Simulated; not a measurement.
# Na_i (void) in ZnS (F-43m), charge 0, part 2 of 2

One charge state (0) of a interstitial in ZnS (F-43m), run in a cell of 54 host atoms with 1 Na put in.

Plane-wave PAW DFT, r2SCAN; relaxation and single points of a defect supercell.

So far: Starting point; Relaxing the atoms, r2SCAN.

## 2. Relaxing the atoms, r2SCAN (continued)

Level of this step: plane-wave PAW DFT, r2SCAN; relaxation of all atoms of a defect supercell; PAW set soft_1.

Relaxation path:

| step | energy less that of the first step (eV) | largest force component (eV/Å) |
| --- | --- | --- |
| 1 | 0.0000 | 1.6830 |
| 2 | -1.0324 | 1.0023 |
| 3 | -1.4634 | 0.0681 |
| 4 | -1.4659 | 0.0835 |
| 5 | -1.4646 | 0.0463 |
| 6 | -1.4675 | 0.0249 |
| 7 | -1.4680 | 0.0051 |

Relaxation step 5 was tried and not accepted.

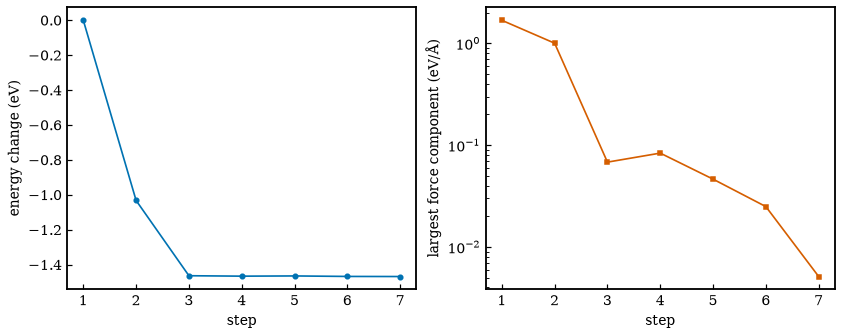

Energy and largest force along the relaxation.

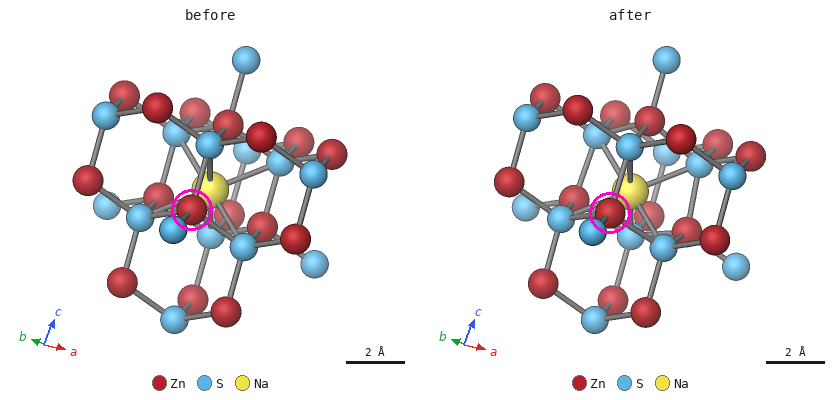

Before and after: the atoms that start within 5 Å of the centre. Zn17, which moves most, is ringed if it is among them.

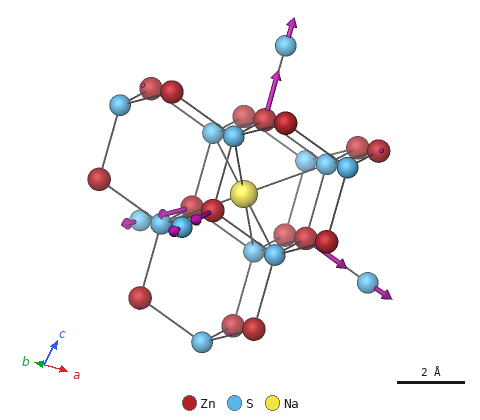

Displacements in the relaxation from the typed sites near the centre, exaggerated, the mean shift taken out; the longest in the cell stands for 0.23 Å.

The atoms that moved most (Å, from the sites as typed, ahead of the random displacement, the mean shift of all atoms taken out):

| atom | dx | dy | dz | length |
| --- | --- | --- | --- | --- |
| Zn17 | -0.136 | -0.135 | -0.134 | 0.234 |
| Zn35 | -0.138 | 0.131 | 0.132 | 0.231 |
| Zn5 | 0.130 | -0.138 | 0.130 | 0.230 |
| Zn13 | 0.129 | 0.130 | -0.138 | 0.229 |
| S28 | -0.063 | 0.071 | 0.070 | 0.118 |
| S40 | 0.069 | -0.063 | 0.069 | 0.117 |
| S46 | -0.067 | -0.067 | -0.067 | 0.116 |
| S44 | 0.069 | 0.069 | -0.063 | 0.116 |

The largest force component ends at 0.0051 eV/Å, within the tolerance of 0.02 eV/Å. The energy fell by 1.47 eV, counted from the randomly displaced start.

Neighbours of Na55 at the end:

| atom | distance (Å) |
| --- | --- |
| Zn5 | 2.563 |
| Zn35 | 2.563 |
| Zn13 | 2.564 |
| Zn17 | 2.570 |
| S10 | 2.692 |
| S52 | 2.693 |
| S16 | 2.694 |
| S48 | 2.694 |
| S12 | 2.694 |
| S54 | 2.695 |

## 3. Single point on the relaxed structure

The relaxed structure is kept and the sampling changed to a 2×2×2 shifted mesh. This run also reports how far each state near the gap is spread, and the spin density at the nuclei.

The sampling is now a 2×2×2 shifted mesh.

q0_M1.point/input.yaml reads:

```yaml
crystal:
  checkpoint: "../q0_M1.relax.run"
  host: checkpoint
basis:
  ecutwfc: 500
  xc_grid: 2
hamiltonian:
  xc: r2scan
  pseudopotentials: { kind: paw, paw: { folder: soft_1 } }
kpoints:
  mp_grid: { grid: [2, 2, 2], shift: [0.5, 0.5, 0.5] }
magnetization:
  spin_polarized: true
  initial_magnetization: 1
  spin_locking: { lock_magnetization: hard }
scf:
  occupations: { method: fermi_dirac, width: 0.01 }
  max_iter: 60
output:
  forces: true
  eigenvalues: true
  charged_corrections:
    epsilon: 6.09
    static_epsilon: 9.21
    defect_position: [0.083333, 0.75, 0.75]
  eigenstates: { localisation: true }
  populations: true
  efg: {}
  band_densities: [{ bands: [v1, v1] }, { bands: [c1, c1] }]
  write_density: true
  write_potential: true
  volumetric_format: npy
checkpoint:
  read: "../q0_M1.relax.run"
  write: "../q0_M1.point.run"
  compress: false
  write_wavefunctions: false
  write_every: 100000
```

Command:

```console
$ dft run input.yaml --threads 4 --pin off --max-ram 15073MiB --backend cpu --events-out ev --progress --plain --runs-dir out
```

Numbers of over 12 decimals in the logs are rounded to 6 here.

Output:

```text
[...]
crystal.checkpoint: the structure is that of <dir>, a `relax` run, at its step 7: its result, under r2scan at a charge of 0 e; 55 atoms read, 0 with a starting moment; crystal.structure_sha256 for this input is
[...]
Crystal: 55 atoms, lattice volume = 1057.178 Å³
Basis set: ecut = 500 eV, 26813 PW (Γ), exchange–correlation on 180×180×180 points (8 copies of the dense FFT grid, shifted against one another)
Bands: 303, of which v1, the nominal top of the filled ones, is band 248 counted from 1 (247 counted from 0)
Symmetry: 1 space group operations
[...]
k-points: 4 of 8 (time reversal used)
[...]
Stability of the state it starts from, as read at its close in the collinear treatment: not read, because the mixer in use, unlike msr1, does not test its closes by its own steps (another_mixer); its run was given moments
Starting moments: Σ|m| = 1 μB on 55 of 55 sites; this step starts from the density that it was given
[...]
SCF iter  11: F=-115789.275185 eV  HF=-115789.275185 eV  |F-HF|=2.82e-9  |Δ(HF+E_count)|=   2.94e-7  Δρ=1.01e-6 (↑1.01e-6 ↓9.93e-7)  dr2=3.42e-8  dr2_τ=2.66e-10  dr2_m=4.21e-10  M=1.000 μB ∫|m|=1.032 μB  ethr=2.02e-11  ⟨swp⟩=25.1  Hψ=24931  notcnv=0
SCF 1 converged in 11 iterations: F = -115789.275185 eV  dr2 = 3.42e-8
[...]
this state was not tested for a lower state beside it, because the mixer in use, unlike msr1, does not test its closes by its own steps (another_mixer; see scf.mixing.algorithm and scf.lower_state_search)
SCF converged after 11 iterations
Magnetization: 1.0000 μB (248.0000 up, 247.0000 down)
Absolute magnetization: 1.0489 μB (∫|ρ↑−ρ↓|, with the PAW one-centre terms)
[...]
Per-site moments (μB) at R_I (Å): [(0.00574281, 0.961261), (0.00750618, 0.955892), (0.00532105, 0.958076), [... 52 left out ...]
Free energy (F): -115789.275185 eV
[...]
Internal energy: -115789.270164 eV  (E = F + TS)
E sigma→0 (E₀):  -115789.272675 eV
Entropy (-TS):   -0.005020 eV (-0.091 meV/atom)
Fermi energy:    9.195489 (↑ 9.543983, ↓ 7.257918) eV
[...]
--- Forces (eV/Å), atoms counted from 1 ---
  atom   1  Zn     0.01565449     0.02177445     0.02245107
  atom   2  S     -0.03952490    -0.02425303    -0.02603943
  [... 2 atoms left out ...]
  atom   5  Zn     0.05440515     0.01317145     0.05658632
  [... 4 atoms left out ...]
  atom  10  S     -0.06768674    -0.04030069    -0.03957427
  [... 2 atoms left out ...]
  atom  13  Zn     0.05672365     0.05566258     0.01505247
  [... 2 atoms left out ...]
  atom  16  S     -0.04166045    -0.04262246     0.00341421
  atom  17  Zn     0.02981713     0.02973317     0.02924203
  [... 17 atoms left out ...]
  atom  35  Zn     0.01321860     0.05410363     0.05367393
  [... 12 atoms left out ...]
  atom  48  S     -0.04008506    -0.04144846    -0.06781115
  [... 3 atoms left out ...]
  atom  52  S     -0.03994218    -0.06917521    -0.03972017
  [... 1 atom left out ...]
  atom  54  S      0.00238145    -0.04161752    -0.04335241
  atom  55  Na     0.00796050     0.00663828     0.00386935
  max |Σ_I F_I| component: 1.07e-3 eV/Å
--- PAW observables at the nuclei: V_zz in 10²¹ V/m², potentials from the cell's mean, atoms counted from 1 ---
  [... 8 lines on atoms farther from the defect left out ...]
  atom   5  Zn V_zz =    -4.940780   η = 0.0661   by run symmetry: allowed
            electrostatic potential = -3942.348268 V   contact ρ = 169883.782451 e/Å³   contact ρ_s (e/Å³): all electrons +3.403882, valence +3.442018
  [... 8 lines on atoms farther from the defect left out ...]
  atom  10  S  V_zz =    +1.898537   η = 0.2511   by run symmetry: allowed
[...]
atom  13  Zn V_zz =    -4.934874   η = 0.0723   by run symmetry: allowed
[...]
atom  16  S  V_zz =    +1.798291   η = 0.3951   by run symmetry: allowed
[...]
atom  17  Zn V_zz =    -5.319190   η = 0.0029   by run symmetry: allowed
[...]
atom  35  Zn V_zz =    -4.954138   η = 0.0619   by run symmetry: allowed
[...]
atom  48  S  V_zz =    +1.890730   η = 0.2420   by run symmetry: allowed
[...]
atom  52  S  V_zz =    +1.893740   η = 0.2473   by run symmetry: allowed
[...]
atom  54  S  V_zz =    +1.787420   η = 0.3892   by run symmetry: allowed
[...]
atom  55  Na V_zz =    -0.048191   η = 0.0471   by run symmetry: allowed
[...]
--- Band table (eV; the first three rows and the last of 8) ---
[...]
[... further k-points left out ...]
--- Löwdin populations: 55 sites ---
  site symbol       q [e]    m [muB]
     0     Zn     10.6875     0.0154
     1      S      7.1328     0.0081
  [... 2 atoms left out ...]
     4     Zn     10.7377     0.0527
  [... 4 atoms left out ...]
     9      S      7.1423     0.0167
  [... 2 atoms left out ...]
    12     Zn     10.7375     0.0525
  [... 2 atoms left out ...]
    15      S      7.1407     0.0155
    16     Zn     10.7307     0.0429
  [... 17 atoms left out ...]
    34     Zn     10.7380     0.0529
  [... 12 atoms left out ...]
    47      S      7.1423     0.0167
  [... 3 atoms left out ...]
    51      S      7.1423     0.0167
  [... 1 atom left out ...]
    53      S      7.1407     0.0155
    54     Na      8.4032     0.0108
  spilling = 0.010610 (of n_electrons = 495.000000)
--- Band densities, each state counted as filled ---
  window                                       electrons  max residual (eV)  cut levels
  bands: [v1, v1]                    1.000000 + 1.000000             9.7e-5           0
  bands: [c1, c1]                    1.000000 + 1.000000             6.8e-5           0
```

It took 8.7 min on 4 threads of Intel Xeon Platinum 8259CL at 2.50GHz (Skylake/Cascade Lake), shared host; peak memory 8.3 GiB.

Under r2SCAN at a 2×2×2 shifted mesh the largest force component on this structure is 0.09 eV/Å.

States next to the filling edge at the first k-point, on the run's own zero (eigenstates.tsv). The participation number counts the atoms that a state is spread over, of 55; bands count from 0.

| spin | band | energy (eV) | occupation | participation | largest share on | share |
| --- | --- | --- | --- | --- | --- | --- |
| down | 241 | 5.048 | 1.00 | 37.3 | S4 | 0.04 |
| down | 242 | 5.158 | 1.00 | 44.2 | S20 | 0.04 |
| down | 243 | 5.234 | 1.00 | 43.0 | S22 | 0.03 |
| down | 244 | 5.235 | 1.00 | 42.9 | S38 | 0.03 |
| down | 245 | 5.655 | 1.00 | 41.3 | S20 | 0.04 |
| down | 246 | 5.655 | 1.00 | 41.3 | S20 | 0.04 |
| down | 247 | 8.854 | 0.00 | 52.6 | Zn5 | 0.03 |
| down | 248 | 9.554 | 0.00 | 47.5 | Zn35 | 0.04 |
| down | 249 | 9.708 | 0.00 | 45.0 | Zn17 | 0.06 |
| down | 250 | 9.879 | 0.00 | 47.5 | Zn13 | 0.04 |
| down | 251 | 9.880 | 0.00 | 47.6 | Zn35 | 0.04 |
| up | 243 | 5.222 | 1.00 | 42.9 | S22 | 0.03 |
| up | 244 | 5.223 | 1.00 | 42.9 | S38 | 0.03 |
| up | 245 | 5.644 | 1.00 | 41.2 | S20 | 0.04 |
| up | 246 | 5.644 | 1.00 | 41.2 | S20 | 0.04 |
| up | 247 | 8.794 | 1.00 | 51.5 | Zn35 | 0.03 |
| up | 248 | 9.488 | 1.00 | 44.4 | Zn35 | 0.05 |
| up | 249 | 9.650 | 0.00 | 42.4 | Zn17 | 0.07 |
| up | 250 | 9.836 | 0.00 | 44.1 | Zn13 | 0.05 |
| up | 251 | 9.837 | 0.00 | 44.2 | Zn35 | 0.05 |
| up | 252 | 9.851 | 0.00 | 40.0 | Zn17 | 0.07 |
| up | 253 | 9.902 | 0.00 | 35.7 | Zn35 | 0.08 |

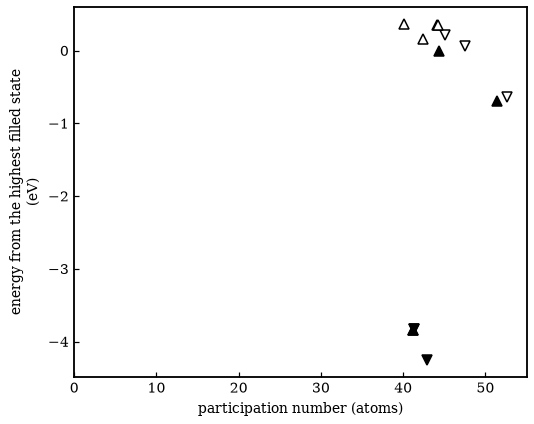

States next to the filling edge at the first k-point: energy against spread. Filled marks are occupied, open marks empty; triangles up and down are the spins.

Valence electrons by atom (Löwdin), nearest atoms first, with the excess over far atoms of the same element, which can also hold differences between inequivalent host sites (the log counts sites from 0):

| atom | distance from the centre (Å) | electrons | excess |
| --- | --- | --- | --- |
| Na55 | 0.00 | 8.403 | - |
| Zn5 | 2.56 | 10.738 | 0.054 |
| Zn35 | 2.57 | 10.738 | 0.054 |
| Zn17 | 2.57 | 10.731 | 0.047 |
| Zn13 | 2.57 | 10.738 | 0.053 |
| S52 | 2.69 | 7.142 | 0.011 |
| S10 | 2.69 | 7.142 | 0.010 |
| S48 | 2.69 | 7.142 | 0.010 |

The atoms' spheres hold 0.48 of the 1 μB, none over 0.02 μB.

Contact couplings A = (2/3) μ0 ge μB gN μN ρs / (2S h), for each element's most abundant magnetic isotope:

| atom | isotope | distance from the centre (Å) | contact spin density (e/Å³) | A (MHz) |
| --- | --- | --- | --- | --- |
| Zn35 | 67Zn | 2.57 | 3.42 | 141.9 |
| Zn5 | 67Zn | 2.56 | 3.40 | 141.4 |
| Zn13 | 67Zn | 2.57 | 3.40 | 141.1 |
| Zn17 | 67Zn | 2.57 | 2.93 | 121.7 |
| S16 | 33S | 2.69 | 1.31 | 66.9 |
| S12 | 33S | 2.70 | 1.31 | 66.8 |
| S54 | 33S | 2.70 | 1.31 | 66.6 |
| S28 | 33S | 4.79 | 1.24 | 63.1 |
| S40 | 33S | 4.78 | 1.24 | 63.0 |
| S44 | 33S | 4.79 | 1.24 | 63.0 |

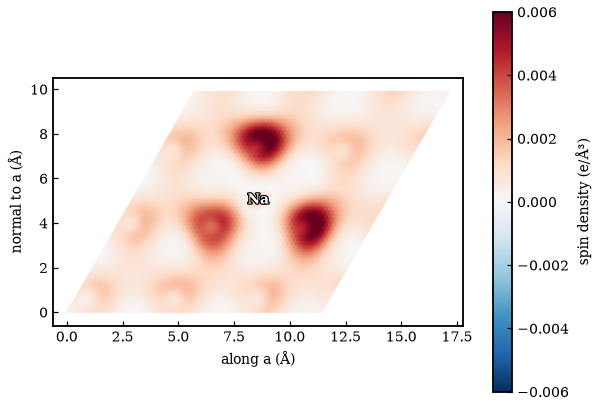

Spin density in the ac plane at fractional y = 0.750, through the centre, with atoms of Na within 0.45 Å of it.

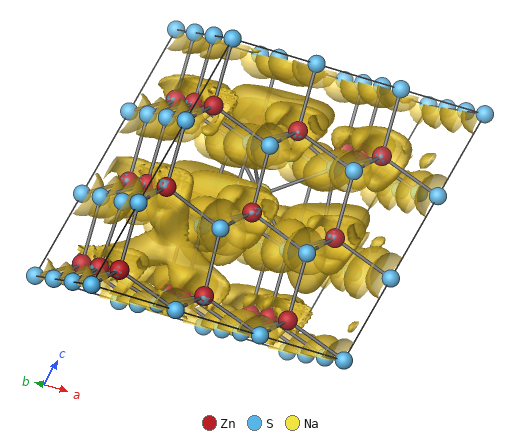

Surfaces of spin density = ±0.0016 e/Å³, which hold about 50 % of the integral of its size. The two colours are the two signs. Bonds to atoms that aren't drawn are left out.

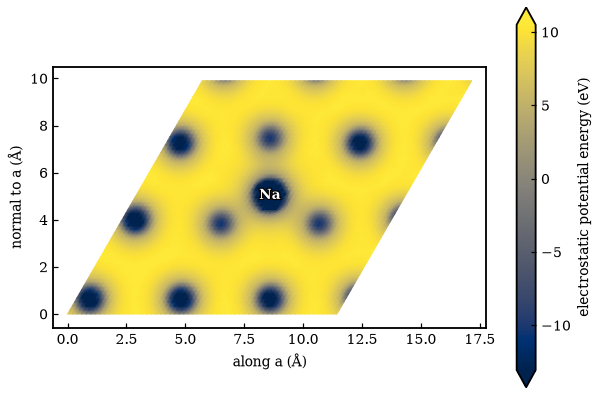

Electrostatic potential energy in the ac plane at fractional y = 0.750, through the centre, with atoms of Na within 0.45 Å of it. With pseudopotentials it is smooth inside the atoms' cores, unlike the true potential.

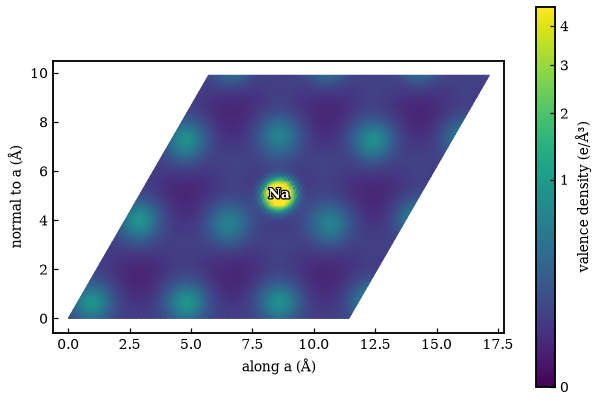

Valence density in the ac plane at fractional y = 0.750, through the centre, with atoms of Na within 0.45 Å of it. It is the smooth field of the valence electrons, not physical close to the nuclei. The colour scale is stretched toward low values.

From the caveats of place-levels on the r2SCAN run of this state at a 2×2×2 shifted mesh, each cut to its opening words:

- charge 0 (1 μB): a band-filling correction moves a carrier to the host's band edge, which changes its energy by -0.738 eV
- charge 0 (1 μB): its alignment with the host at atomic sites is doubtful: the mean over the far sites moves by -0.0641 eV from their farther parts to their nearer, more than [...]
- charge 0 (1 μB): its moments are held at its close (magnetization.spin_locking), by a field of 0.345 eV a Bohr magneton, and its energy and levels are of the state that this [...]
- charge 0 (1 μB): flagged: stability check not made

## 4. What came out

| Item | Value |
| --- | --- |
| charge | 0 |
| total moment | 1.00 μB, locked in the input |
| energy gained in the first finished relaxation of this state as set up | 1.47 eV, from the start as set up |
| largest displacement from the places given at the start | 0.23 Å |
| neighbours of Na55 | Zn 2.56, Zn 2.56, Zn 2.56, Zn 2.57, S 2.69, S 2.69, S 2.69, S 2.69, S 2.69, S 2.69 Å |
| states at the filling edge | filled in part |

In words: At charge 0 the cell relaxes by 1.47 eV from its start (a figure that depends in part on that start) in its first finished relaxation; after the last one (r2SCAN) atoms stand up to 0.23 Å from the places given at the start. place-levels (r2SCAN) holds charge 0 at 1 μB, and puts (+1/0) at 2.70 eV (with band filling) above the valence top, with a gap of 2.70 eV. The energy fell by 1.468 eV from the randomly displaced start; against the sites as typed, Zn17 ends farthest off, by 0.23 Å, once the mean shift is taken out. Under r2SCAN at a 2×2×2 shifted mesh, some levels at the filling edge are filled in part, under a smearing of 0.01 eV. Under r2SCAN at a 2×2×2 shifted mesh, the place-levels run that reads this state adds a band-filling term of -0.74 eV, which it does where it finds carriers beyond a band edge of the host. Under r2SCAN the spin or a carrier reads as spread out; as far as it is, those hyperfine couplings shrink as the cell grows and aren't those of a centre alone. Keep in mind: r2SCAN makes the gap too small and tends to spread out bound carriers.

[Logs are printed without paths, hosts, clocks, repeated set-up lines and the standing remarks that a program may print on its own settings, such as how far it seeks lower states.]

[Hosts, paths, dates, database ids (printed as entryN), source tags and the programs' standing remarks are cut or masked in the printed files.]

[A defect's name tells the site on which it was built; relaxed atoms can leave that site.]

[For some hosts the program warned that the k-mesh of the response run may be too coarse for force constants and the static dielectric constant; such warnings are not shown here.]
